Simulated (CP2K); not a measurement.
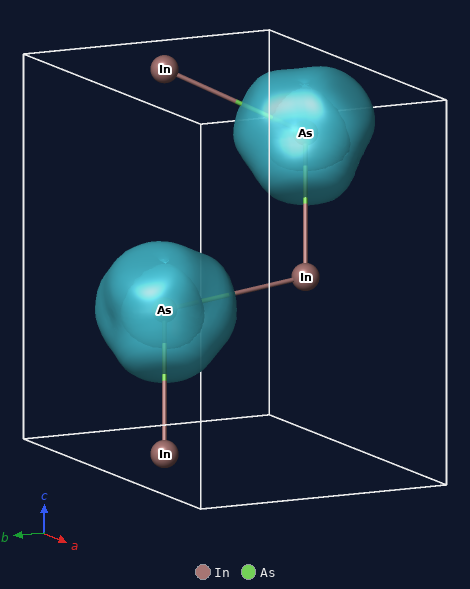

Figure. InAs. Isosurface of the ELF at 0.75 (cyan), seen at an oblique angle. Only the valence region is drawn (cores and ρ < 0.01 e/Å³ removed). Sticks mark near contacts.

Space group P6₃mc; a structure from a database of computed crystals, not necessarily the ambient phase; computed pressure about 2 GPa in this cell.

Theory: Kohn-Sham DFT of a periodic cell, PBE, GTH-PBE with UZH-TZVP basis in CP2K.

In a pseudopotential calculation such maps are meaningful between the atoms, not at the nuclei.

Describe the localisation domains.

Answer. The ELF exceeds this value in two regions wrapped around As (the valence shell of each), counted in one cell of 4 atoms. Any copies at cell faces, edges or corners count once. Along the contacts the grid gives the following. In–As (2.64 Å): the ELF is about 0.55 at the midpoint.

The PBE single point behind this (4 atoms in its input) needed 84 s (wall time) on one thread of Arm Neoverse V2. The command was `OMP_NUM_THREADS=1 cp2k.psmp -i inas_scf.inp -o inas_scf.out`. The host was shared with other jobs, which can slow a run.
